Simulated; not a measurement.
Run report: C2H5AlSi, single-point calculation

- system: C2H5AlSi
- method: RKS PBE0-D4/def2-TZVPP

The geometry comes from this level: PBE0-D4/def2-TZVP.

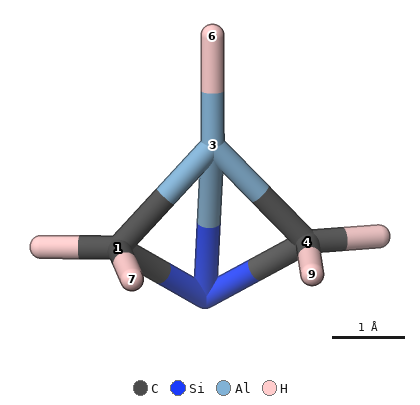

**Figure 1.** The structure (stick view, seen at a tilt; atoms are numbered from 1 in the order of the input). Sticks mark near contacts. Bond lengths as drawn: Al–C 1.96 Å, Al–H 1.58 Å, Al–Si 2.59 Å, C–H 1.09 to 1.11 Å and C–Si 1.89 Å.

Input file:
```yaml
crystal:
  periodic: [false, false, false]
  atoms:
    - {symbol: C, position_ang: [-0.216393, 1.286323, -1.095185]}
    - {symbol: Si, position_ang: [-0.544755, -0.552827, -1.387729]}
    - {symbol: Al, position_ang: [1.004437, 0.661604, 0.302696]}
    - {symbol: C, position_ang: [-0.185514, -0.887284, 0.439565]}
    - {symbol: H, position_ang: [-0.094942, 1.979593, -1.922041]}
    - {symbol: H, position_ang: [2.334643, 1.171766, 0.996365]}
    - {symbol: H, position_ang: [-0.956167, 1.702208, -0.380565]}
    - {symbol: H, position_ang: [-0.035988, -1.896780, 0.810699]}
    - {symbol: H, position_ang: [-0.931395, -0.373952, 1.080057]}
basis:
  gaussian: {orbitals: def2-TZVPP}
hamiltonian: {xc: pbe0, dispersion: d4}
output: {orbitals: {seedname: orbitals}}
```

Command:
```bash
dft run in.yaml --threads 2 --pin off --events-out ev --progress --plain --max-ram 4352MiB
```

Output:
```
Functional definition: PBE0
  name "PBE0"
  cite "Adamo & Barone, J. Chem. Phys. 110, 6158 (1999) doi:10.1063/1.478522"
  cite "Perdew, Burke & Ernzerhof, Phys. Rev. Lett. 77, 3865 (1996) doi:10.1103/PhysRevLett.77.3865"
  parent pbe
  parameter a = 0.25
  parameter kappa = 0.804
  parameter beta = 0.06672455060314922
  exchange = (1 - a)*pbe_x(kappa = kappa, mu = beta*pi^2/3) + a*exact_x
  correlation = pbe_c(beta = beta)
1246 factors; their error is unknown
mean field evaluation 1: about -16606.8174 eV, gradient 7.6e1 eV
mean field evaluation 2: about -16589.6697 eV, gradient 1.0e2 eV
mean field evaluation 4: about -16620.5448 eV, gradient 3.4e0 eV
mean field evaluation 8: about -16620.5769 eV, gradient 6.1e-2 eV
mean field evaluation 16: about -16620.5998 eV, gradient 9.1e-5 eV
mean field -16620.59977523 eV, -610.7957758927 hartree, gradient 2.3e-5 eV, S^2 0.000000; 0 other end points of the search recorded, 0 dependent functions left out
reference -16620.59980751 eV, -610.7957770786 hartree; 22, 22 occupied and 194, 194 virtual orbitals, 1246 factors
Total energy: -16620.78452012 eV, -610.8025651420 hartree
```

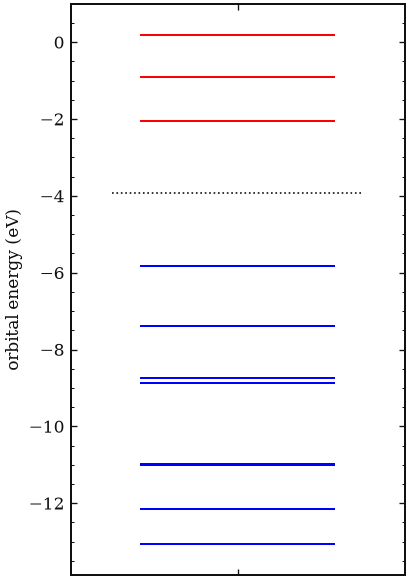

**Figure 2.** Orbital energies near the frontier; the dotted line parts filled from empty levels, and levels within 0.02 eV of each other stand side by side. Highest filled −5.82 eV, lowest empty −2.05 eV, 3.77 eV apart.

Results in brief:

- outcome: converged
- total energy: −16620.7845 eV
- mean-field energy: −16620.5998 eV
- dispersion energy: −0.1847 eV
- SCF solution under orbital rotations: stable
- HOMO: −5.82 eV
- LUMO: −2.05 eV
- hardware: 2 threads of Arm Neoverse V2, 23 GiB of memory available, shared host
- wall time: 3.8 s (CPU time 7.3 s)
- peak memory: 0.46 GiB
